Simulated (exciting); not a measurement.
## Core excitons at the O K edge of RbBe2BO3F2

Aim: the O K absorption edge of RbBe2BO3F2 with the electron–hole interaction treated explicitly, and what each term of the kernel does.

Program: exciting sodium. Level of theory: X-ray absorption, core-level Bethe-Salpeter equation, exchange and statically screened direct term, Tamm-Dancoff, all-electron LAPW+lo LDA. Results are calculated unless marked as measured.

## Step 1: The starting structure

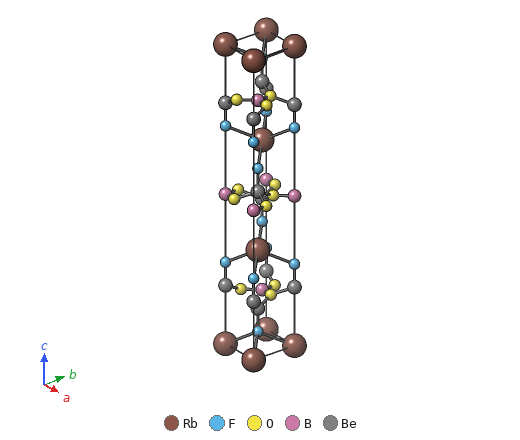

Start, viewed slightly off an axis; rubidium brown, fluorine blue, oxygen yellow, boron pink, beryllium grey. This picture shows the conventional cell, with its axes. Bonds to atoms that aren't drawn are left out. Some periodic images of atoms are drawn too.

Coordinates:

```
Rb F O B Be
1.0
     2.21935    1.28134    6.60667
    -2.21935    1.28134    6.60667
     0.00000   -2.56268    6.60667
Rb F O B Be
1 2 3 1 2
Direct
  0.00000 0.00000 0.00000
  0.72767 0.72767 0.72767
  0.27233 0.27233 0.27233
  0.50000 0.80805 0.19195
  0.80805 0.19195 0.50000
  0.19195 0.50000 0.80805
  0.50000 0.50000 0.50000
  0.80487 0.80487 0.80487
  0.19513 0.19513 0.19513
```

Differences between curves are given as r.m.s. difference over r.m.s. height.

## Step 2: Ground state

The species files are the program's own, with muffin-tin radii set in the input.

Contents of input.xml:

```
<input>
  <title>RbBe2BO3F2</title>
  <structure speciespath="." autormt="false" epslat="1.0e-5">
    <crystal>
      <basevect>4.1939636739 2.4213860561 12.4847905945</basevect>
      <basevect>-4.1939636739 2.4213860561 12.4847905945</basevect>
      <basevect>0.0000000000 -4.8427721123 12.4847905945</basevect>
    </crystal>
    <species speciesfile="Rb.xml" rmt="1.901">
      <atom coord="0.0000000000 0.0000000000 0.0000000000"/>
    </species>
    <species speciesfile="F.xml" rmt="1.253">
      <atom coord="0.7276666667 0.7276666667 0.7276666667"/>
      <atom coord="0.2723333333 0.2723333333 0.2723333333"/>
    </species>
    <species speciesfile="O.xml" rmt="1.253">
      <atom coord="0.5000000000 0.8080500000 0.1919500000"/>
      <atom coord="0.8080500000 0.1919500000 0.5000000000"/>
      <atom coord="0.1919500000 0.5000000000 0.8080500000"/>
    </species>
    <species speciesfile="B.xml" rmt="1.253">
      <atom coord="0.5000000000 0.5000000000 0.5000000000"/>
    </species>
    <species speciesfile="Be.xml" rmt="1.552">
      <atom coord="0.8048666667 0.8048666667 0.8048666667"/>
      <atom coord="0.1951333333 0.1951333333 0.1951333333"/>
    </species>
  </structure>
  <groundstate do="fromscratch" xctype="LDA_PW" ngridk="3 3 3" rgkmax="6.5" gmaxvr="14" nempty="8" swidth="0.001" maxscl="100" epsengy="1e-5"/>
</input>
```

Launch:

```sh
> OMP_NUM_THREADS=1 mpirun -n 4 exciting
```

Numbers of over 12 decimals in the logs are rounded to 6 here.

Output:

```text
EXCITING SODIUM started
********************************************************************************
* Ground-state run starting from atomic densities                              *
********************************************************************************
+ Starting initialization                                                      +
[... lattice and species ...]
 Spin treatment                             :    spin-unpolarised
 Number of Bravais lattice symmetries       :      12
[...]
valence-band maximum at    6      0.3333  0.3333  0.3333
     conduction-band minimum at    1      0.0000  0.0000  0.0000
+ Self-consistent loop stopped                                                 +
 STATE.OUT is written
********************************************************************************
* Groundstate module stopped                                                   *
********************************************************************************
 Total time spent (seconds)                 :       327.44
| EXCITING SODIUM stopped                                                      =
[key lines of the parts left out:]
Total energy                               :     -3455.47616525
Fermi energy                               :         0.12602225
```

Elapsed: 5.5 min, on 4 MPI ranks of Arm Neoverse V1, shared host.

The mesh shows a gap of 5.82 eV. Core levels (Dirac, from the valence top):

| atom | level | energy (eV) |
| --- | --- | --- |
| O | 1s1/2 | -499.5 |

## Step 3: A richer basis for the empty states

Each species file gets more local orbitals, built from u and its energy derivative at 0.15 Ha and u at 0.9 Ha.

input.xml is that of step 2.

Contents of SPECIES.xml, added lines:

```
<lo l="L">  <!-- L = 0, 1, 2 -->
  <wf matchingOrder="0" trialEnergy="0.1500" searchE="false"/>
  <wf matchingOrder="1" trialEnergy="0.1500" searchE="false"/>
  <wf matchingOrder="0" trialEnergy="0.9000" searchE="false"/>
</lo>
```

Launch:

```sh
> OMP_NUM_THREADS=1 mpirun -n 4 exciting
```

Output:

```text
EXCITING SODIUM started
********************************************************************************
* Ground-state run starting from atomic densities                              *
********************************************************************************
+ Starting initialization                                                      +
[... lattice and species ...]
 Spin treatment                             :    spin-unpolarised
 Number of Bravais lattice symmetries       :      12
[...]
valence-band maximum at    6      0.3333  0.3333  0.3333
     conduction-band minimum at    1      0.0000  0.0000  0.0000
+ Self-consistent loop stopped                                                 +
 STATE.OUT is written
********************************************************************************
* Groundstate module stopped                                                   *
********************************************************************************
 Total time spent (seconds)                 :       311.22
| EXCITING SODIUM stopped                                                      =
[key lines of the parts left out:]
Total energy                               :     -3455.47821122
Fermi energy                               :         0.12621302
```

It took 5.2 min on 4 MPI ranks.

Against the first ground state the total energy moves by -6 meV an atom and the gap by 0.00 eV.

## Step 4: Screening, kernels and BSE for O atom 4

The absorber has nearest neighbours 1 B at 1.37 Å and 2 Be at 1.64 Å (site symmetry 2).

input.xml: that of step 3 with these lines changed.

```diff
@@ -28,3 +28,20 @@
   </structure>
-  <groundstate do="fromscratch" xctype="LDA_PW" ngridk="3 3 3" rgkmax="6.5" gmaxvr="14" nempty="8" swidth="0.001" maxscl="100" epsengy="1e-5"/>
+  <groundstate do="skip" xctype="LDA_PW" ngridk="3 3 3" rgkmax="6.5" gmaxvr="14" nempty="8" swidth="0.001" maxscl="100" epsengy="1e-5"/>
+  <xs xstype="BSE" ngridk="3 3 3" ngridq="3 3 3" vkloff="0.097 0.273 0.493" rgkmax="6.5" nempty="47" gqmax="3" lmaxapwwf="5" lmaxemat="2" broad="0.01654" tevout="true">
+    <energywindow intv="18.124 19.741" points="439"/>
+    <screening screentype="full" nempty="75"/>
+    <BSE xas="true" xasspecies="3" xasatom="1" xasedge="K" bsetype="singlet" nstlxas="1 43"/>
+    <qpointset>
+      <qpoint>0 0 0</qpoint>
+    </qpointset>
+    <plan>
+      <doonly task="xsgeneigvec"/>
+      <doonly task="writepmatxs"/>
+      <doonly task="scrgeneigvec"/>
+      <doonly task="scrwritepmat"/>
+      <doonly task="screen"/>
+      <doonly task="scrcoulint"/>
+      <doonly task="exccoulint"/>
+    </plan>
+  </xs>
 </input>
```

Contents of input.xml for the last start (plan only):

```
  <plan>
    <doonly task="bse"/>
  </plan>
```

Launch:

```sh
> OMP_NUM_THREADS=1 mpirun -n 4 exciting
> OMP_NUM_THREADS=4 exciting
```

Output:

```text
| EXCITING SODIUM started for task xsgeneigvec ( 301)                          =
One-shot GS runs for BSE calculations
One-shot GS runs for k+qmt/2 grids
Info(xsgeneigvec): Generating eigenvectors for Q-point      1
Info(xsgeneigvec): Generation of eigenvectors finished
| EXCITING SODIUM started for task writepmatxs ( 320)                          =
Info(writepmatxs): Momentum matrix elements finished
| EXCITING SODIUM started for task scrgeneigvec ( 401)                         =
One-shot GS runs for BSE calculations
One-shot GS runs for k+qmt/2 grids
[...]
Info(setup_bse_block): Setting up RR part of hamiltonian
Info(setup_bse_block): Singlet spin state
Info(bse): Diagonalizing RR Hamiltonian (TDA)
Info(bse): Invoking Lapack routine ZHEEVR
      2322 eigen solutions found in the interval:
         i1=       1 i2=    2322
Info(bse): Writing excition energies and oscillator strengths to text file.
Info(makespectrum_dist): Making spectrum using formula for coupling with time reversed AR basis.
Info(makespectrum_dist): Using formalism for vanishing momentum transfer.
Info(writederived): Writing quantities derived from the macroscopic dielectric function.
Info(bselauncher): Spectrum finished for iqmt=  1
Info(bselauncher): All done for BSE type singlet
```

The job ended after 43 min (4 MPI ranks).

Wall time by task: xsgeneigvec 76 s, writepmatxs 8.6 s, scrgeneigvec 74 s, scrwritepmat 10 s, screen 12 min, scrcoulint 20 min, exccoulint 7.3 min, bse 9.6 s.

The O K spectrum of O atom 4 (energy from the Kohn–Sham onset, core level to the lowest empty state found on the meshes used, 505.19 eV; the ground-state mesh sets it, and the shifted mesh has its lowest transition 0.28 eV above it; Im ε scaled to the maximum of the singlet run; cut below the end of the band set):

| E (eV) | isotropic | ε ⊥ c | ε ∥ c |
| --- | --- | --- | --- |
| -6.0 | 0.02 | 0.01 | 0.04 |
| -5.0 | 0.03 | 0.02 | 0.06 |
| -4.0 | 0.06 | 0.02 | 0.15 |
| -3.0 | 0.26 | 0.04 | 0.70 |
| -2.0 | 0.41 | 0.08 | 1.07 |
| -1.0 | 0.17 | 0.14 | 0.24 |
| 0.0 | 0.30 | 0.30 | 0.30 |
| 1.0 | 0.40 | 0.36 | 0.48 |
| 2.0 | 0.44 | 0.49 | 0.34 |
| 3.0 | 0.58 | 0.69 | 0.36 |
| 4.0 | 0.90 | 1.21 | 0.28 |
| 5.0 | 0.86 | 1.12 | 0.32 |
| 6.0 | 0.61 | 0.73 | 0.36 |
| 7.0 | 0.45 | 0.51 | 0.33 |
| 8.0 | 0.38 | 0.43 | 0.26 |
| 9.0 | 0.35 | 0.44 | 0.17 |
| 10.0 | 0.29 | 0.36 | 0.15 |
| 11.0 | 0.22 | 0.23 | 0.20 |
| 12.0 | 0.22 | 0.22 | 0.23 |
| 13.0 | 0.16 | 0.17 | 0.15 |
| 14.0 | 0.15 | 0.15 | 0.14 |
| 15.0 | 0.13 | 0.12 | 0.16 |
| 16.0 | 0.10 | 0.09 | 0.13 |
| 17.0 | 0.09 | 0.08 | 0.10 |
| 18.0 | 0.09 | 0.08 | 0.11 |

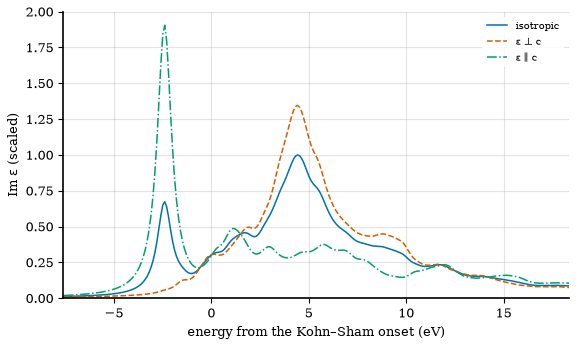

The O K edge of O atom 4.

Maxima (height): -2.4 eV (0.67), 1.7 eV (0.46) and 4.4 eV (1.00).

The Hamiltonian has 2322 rows. The lowest groups of eigenvalues and the brightest ones, on the scale above (the program counts from the shifted mesh's onset, 0.28 eV higher). Core spinors bring spin-forbidden partners, so dark means forbidden by spin or by symmetry, and the shifted mesh splits states that symmetry would keep together:

| energy (eV) | states within 10 meV | relative strength |
| --- | --- | --- |
| -2.461 | 1 | dark |
| -2.405 | 1 | 1.00 |
| -1.507 | 2 | 0.062 |
| -0.611 | 2 | 0.048 |
| -0.311 | 2 | 0.024 |
| -0.269 | 2 | 0.064 |
| 0.873 | 2 | 0.071 |
| 4.282 | 2 | 0.090 |
| 4.354 | 4 | 0.11 |
| 4.670 | 2 | 0.084 |
| 4.714 | 2 | 0.085 |
| 5.509 | 2 | 0.083 |

## Step 5: Independent particles

input.xml: that of step 4 with these lines changed.

```diff
@@ -32,3 +32,3 @@
     <screening screentype="full" nempty="75"/>
-    <BSE xas="true" xasspecies="3" xasatom="1" xasedge="K" bsetype="singlet" nstlxas="1 43"/>
+    <BSE xas="true" xasspecies="3" xasatom="1" xasedge="K" bsetype="IP" nstlxas="1 43"/>
     <qpointset>
@@ -37,9 +37,3 @@
     <plan>
-      <doonly task="xsgeneigvec"/>
-      <doonly task="writepmatxs"/>
-      <doonly task="scrgeneigvec"/>
-      <doonly task="scrwritepmat"/>
-      <doonly task="screen"/>
-      <doonly task="scrcoulint"/>
-      <doonly task="exccoulint"/>
+      <doonly task="bse"/>
     </plan>
```

Launch:

```sh
> OMP_NUM_THREADS=4 exciting
```

Output:

```text
| EXCITING SODIUM started for task bse ( 445)                                  =
Info(bselauncher): Init time:    1.118988
Info(bselauncher): Setting up and diagonalizing BSE Hamiltonian.
Info(bselauncher): Using momentum transfer vectors from list :   1 to  1
Info(bselauncher): Distributing qmt-points over   1 processes.
Info(bselauncher): BSE type: IP
Info(bselauncher): Momentum transfer list index: iqmt=  1
Info(bselauncher): Momentum transfer: vqmtl=   0.000   0.000   0.000
Info(bse): Inspecting occupations...
Info(setranges_modxs): Number of non-reduced k-points:       27
[...]
highest unoccupied state:  67
  Opening gap with a scissor of:      0.000/H      0.000/eV
Info(select_transitions): Number of participating transitions:    2322
Info(bse): Selecting transitions...
Info(bse):bsegap (eV):   505.475134
Info(bse): IP requested, nothing much to do
Info(bse): Writing excition energies and oscillator strengths to text file.
Info(makespectrum_dist): Making spectrum using formula for coupling with time reversed AR basis.
Info(makespectrum_dist): Using formalism for vanishing momentum transfer.
Info(writederived): Writing quantities derived from the macroscopic dielectric function.
Info(bselauncher): Spectrum finished for iqmt=  1
Info(bselauncher): All done for BSE type IP
```

It took 3 s on 4 threads.

Maxima (height): 1.8 eV (0.41), 4.9 eV (0.30), 10.1 eV (0.67) and 13.4 eV (0.74). The spectrum differs from the singlet run by 86 % r.m.s. Moving the earlier curve by +7.3 eV leaves 39 %. The highest maximum lies at 13.4 eV (0.74), against 4.4 eV (1.00).

## Step 6: Exchange alone

input.xml: that of step 5 with these lines changed.

```diff
@@ -32,3 +32,3 @@
     <screening screentype="full" nempty="75"/>
-    <BSE xas="true" xasspecies="3" xasatom="1" xasedge="K" bsetype="IP" nstlxas="1 43"/>
+    <BSE xas="true" xasspecies="3" xasatom="1" xasedge="K" bsetype="RPA" nstlxas="1 43"/>
     <qpointset>
```

Launch:

```sh
> OMP_NUM_THREADS=4 exciting
```

Output:

```text
| EXCITING SODIUM started for task bse ( 445)                                  =
Info(bselauncher): Init time:    1.119620
Info(bselauncher): Setting up and diagonalizing BSE Hamiltonian.
Info(bselauncher): Using momentum transfer vectors from list :   1 to  1
Info(bselauncher): Distributing qmt-points over   1 processes.
Info(bselauncher): BSE type: RPA
Info(bselauncher): Momentum transfer list index: iqmt=  1
Info(bselauncher): Momentum transfer: vqmtl=   0.000   0.000   0.000
Info(bse): Inspecting occupations...
Info(setranges_modxs): Number of non-reduced k-points:       27
[...]
Info(setup_bse_block): Setting up RR part of hamiltonian
Info(setup_bse_block): Using RPA approximation
Info(bse): Diagonalizing RR Hamiltonian (TDA)
Info(bse): Invoking Lapack routine ZHEEVR
      2322 eigen solutions found in the interval:
         i1=       1 i2=    2322
Info(bse): Writing excition energies and oscillator strengths to text file.
Info(makespectrum_dist): Making spectrum using formula for coupling with time reversed AR basis.
Info(makespectrum_dist): Using formalism for vanishing momentum transfer.
Info(writederived): Writing quantities derived from the macroscopic dielectric function.
Info(bselauncher): Spectrum finished for iqmt=  1
Info(bselauncher): All done for BSE type RPA
```

Run time: 10 s. Hardware: 4 threads.

Maxima (height): 1.9 eV (0.39), 5.0 eV (0.29), 10.1 eV (0.66) and 13.4 eV (0.75). The spectrum differs from the independent-particle run by 4 % r.m.s.

## Step 7: Coarser mesh

Changed against the first singlet run: k mesh from 3×3×3 to 2×2×2.

input.xml: that of step 6 with these lines changed.

```diff
@@ -29,6 +29,6 @@
   <groundstate do="skip" xctype="LDA_PW" ngridk="3 3 3" rgkmax="6.5" gmaxvr="14" nempty="8" swidth="0.001" maxscl="100" epsengy="1e-5"/>
-  <xs xstype="BSE" ngridk="3 3 3" ngridq="3 3 3" vkloff="0.097 0.273 0.493" rgkmax="6.5" nempty="47" gqmax="3" lmaxapwwf="5" lmaxemat="2" broad="0.01654" tevout="true">
+  <xs xstype="BSE" ngridk="2 2 2" ngridq="2 2 2" vkloff="0.097 0.273 0.493" rgkmax="6.5" nempty="47" gqmax="3" lmaxapwwf="5" lmaxemat="2" broad="0.01654" tevout="true">
     <energywindow intv="18.124 19.741" points="439"/>
     <screening screentype="full" nempty="75"/>
-    <BSE xas="true" xasspecies="3" xasatom="1" xasedge="K" bsetype="RPA" nstlxas="1 43"/>
+    <BSE xas="true" xasspecies="3" xasatom="1" xasedge="K" bsetype="singlet" nstlxas="1 43"/>
     <qpointset>
@@ -37,3 +37,9 @@
     <plan>
-      <doonly task="bse"/>
+      <doonly task="xsgeneigvec"/>
+      <doonly task="writepmatxs"/>
+      <doonly task="scrgeneigvec"/>
+      <doonly task="scrwritepmat"/>
+      <doonly task="screen"/>
+      <doonly task="scrcoulint"/>
+      <doonly task="exccoulint"/>
     </plan>
```

Contents of input.xml for the last start (plan only):

```
  <plan>
    <doonly task="bse"/>
  </plan>
```

Launch:

```sh
> OMP_NUM_THREADS=1 mpirun -n 4 exciting
> OMP_NUM_THREADS=4 exciting
```

Output:

```text
| EXCITING SODIUM started for task xsgeneigvec ( 301)                          =
One-shot GS runs for BSE calculations
One-shot GS runs for k+qmt/2 grids
Info(xsgeneigvec): Generating eigenvectors for Q-point      1
Info(xsgeneigvec): Generation of eigenvectors finished
| EXCITING SODIUM started for task writepmatxs ( 320)                          =
Info(writepmatxs): Momentum matrix elements finished
| EXCITING SODIUM started for task scrgeneigvec ( 401)                         =
One-shot GS runs for BSE calculations
One-shot GS runs for k+qmt/2 grids
[...]
Info(setup_bse_block): Setting up RR part of hamiltonian
Info(setup_bse_block): Singlet spin state
Info(bse): Diagonalizing RR Hamiltonian (TDA)
Info(bse): Invoking Lapack routine ZHEEVR
       688 eigen solutions found in the interval:
         i1=       1 i2=     688
Info(bse): Writing excition energies and oscillator strengths to text file.
Info(makespectrum_dist): Making spectrum using formula for coupling with time reversed AR basis.
Info(makespectrum_dist): Using formalism for vanishing momentum transfer.
Info(writederived): Writing quantities derived from the macroscopic dielectric function.
Info(bselauncher): Spectrum finished for iqmt=  1
Info(bselauncher): All done for BSE type singlet
```

Elapsed: 7.3 min, on 4 MPI ranks.

Wall time by task: xsgeneigvec 27 s, writepmatxs 6.3 s, scrgeneigvec 26 s, scrwritepmat 6.9 s, screen 1.8 min, scrcoulint 2.1 min, exccoulint 2.2 min, bse 1.5 s.

These settings are cheaper. Against the singlet run the r.m.s. difference is 5 %. The first bright state moves from -2.40 to -2.45 eV. The lowest bare transition of this run lies at 0.61 eV, against 0.28. A coarse mesh samples few band energies, and it inflates the long-range part of the attraction.

| E (eV) | first run | this run |
| --- | --- | --- |
| -5.0 | 0.03 | 0.03 |
| -4.0 | 0.06 | 0.07 |
| -3.0 | 0.26 | 0.28 |
| -2.0 | 0.41 | 0.38 |
| -1.0 | 0.17 | 0.18 |
| 0.0 | 0.30 | 0.29 |
| 1.0 | 0.40 | 0.43 |
| 2.0 | 0.44 | 0.43 |
| 3.0 | 0.58 | 0.61 |
| 4.0 | 0.90 | 0.93 |
| 5.0 | 0.86 | 0.83 |
| 6.0 | 0.61 | 0.56 |
| 7.0 | 0.45 | 0.46 |
| 8.0 | 0.38 | 0.37 |
| 9.0 | 0.35 | 0.34 |
| 10.0 | 0.29 | 0.28 |
| 11.0 | 0.22 | 0.24 |
| 12.0 | 0.22 | 0.21 |
| 13.0 | 0.16 | 0.17 |
| 14.0 | 0.15 | 0.15 |
| 15.0 | 0.13 | 0.13 |
| 16.0 | 0.10 | 0.10 |
| 17.0 | 0.09 | 0.10 |
| 18.0 | 0.09 | 0.09 |

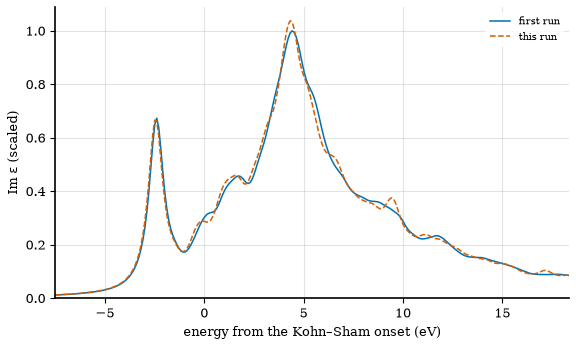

This run beside the first singlet run.

## Step 8: From independent particles to the full kernel

| level | curve passes 0.15 (eV) | highest maximum (eV) | its height |
| --- | --- | --- | --- |
| IP | 1.2 | 13.4 | 0.74 |
| RPA | 1.2 | 13.4 | 0.75 |
| singlet | -3.3 | 4.4 | 1.00 |

| E (eV) | IP | RPA | singlet |
| --- | --- | --- | --- |
| -5.0 | 0.01 | 0.01 | 0.03 |
| -4.0 | 0.01 | 0.01 | 0.06 |
| -3.0 | 0.01 | 0.01 | 0.26 |
| -2.0 | 0.01 | 0.01 | 0.41 |
| -1.0 | 0.02 | 0.02 | 0.17 |
| 0.0 | 0.04 | 0.04 | 0.30 |
| 1.0 | 0.12 | 0.11 | 0.40 |
| 2.0 | 0.38 | 0.37 | 0.44 |
| 3.0 | 0.16 | 0.16 | 0.58 |
| 4.0 | 0.20 | 0.19 | 0.90 |
| 5.0 | 0.30 | 0.29 | 0.86 |
| 6.0 | 0.22 | 0.21 | 0.61 |
| 7.0 | 0.29 | 0.27 | 0.45 |
| 8.0 | 0.44 | 0.41 | 0.38 |
| 9.0 | 0.57 | 0.55 | 0.35 |
| 10.0 | 0.67 | 0.65 | 0.29 |
| 11.0 | 0.56 | 0.56 | 0.22 |
| 12.0 | 0.52 | 0.51 | 0.22 |
| 13.0 | 0.69 | 0.69 | 0.16 |
| 14.0 | 0.61 | 0.64 | 0.15 |
| 15.0 | 0.46 | 0.48 | 0.13 |
| 16.0 | 0.41 | 0.43 | 0.10 |
| 17.0 | 0.33 | 0.34 | 0.09 |
| 18.0 | 0.24 | 0.25 | 0.09 |

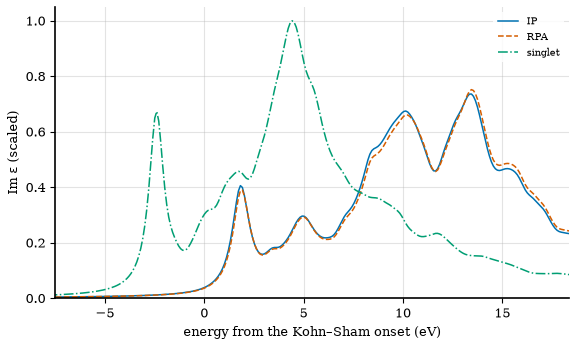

The spectrum at each level.

## Step 9: Outcome

| Item | Value |
| --- | --- |
| absorber and edge | O K, atom 4 |
| surroundings | nearest neighbours 1 B at 1.37 Å and 2 Be at 1.64 Å (site symmetry 2) |
| first bright state | -2.40 eV from the Kohn–Sham onset, on this mesh |
| highest maximum | 4.4 eV |
| cost of the BSE run | 43 min on 4 MPI ranks of Arm Neoverse V1, shared host; the last task ran on as many threads |

Is a core exciton bound? Yes on this mesh: the first bright state (over 5 % of the brightest) lies at -2.40 eV from the Kohn–Sham onset and at -2.69 eV from the lowest bare transition of its own mesh; weaker or dark states reach down to -2.46 eV. Exchange alone changes the independent-particle spectrum by 4 % r.m.s. A mesh of 27 points doesn't converge binding energies, and fine structure above the first lines is partly noise of the mesh. Exchange and the short-range direct term aren't converged in the kernel cutoff. The zero comes from the unshifted 3×3×3 ground-state mesh; it is exact only where the band minimum lies on that mesh. The Kohn–Sham onset, 505 eV, is no photon energy: the scale needs a rigid shift. Bands and screening come from semilocal DFT, whose small gap overscreens. Vibrations and energy-dependent lifetimes are left out. The structure is a published determination, not relaxed.

[Banner, clock and machine lines of the logs are left out without a mark of their own.]

[Logs are printed without paths, hosts, clocks, repeated set-up lines and the standing remarks that a program may print on its own settings, such as how far it seeks lower states.]

[Hosts, paths, dates, database ids (printed as entryN), source tags and the programs' standing remarks are cut or masked in the printed files.]
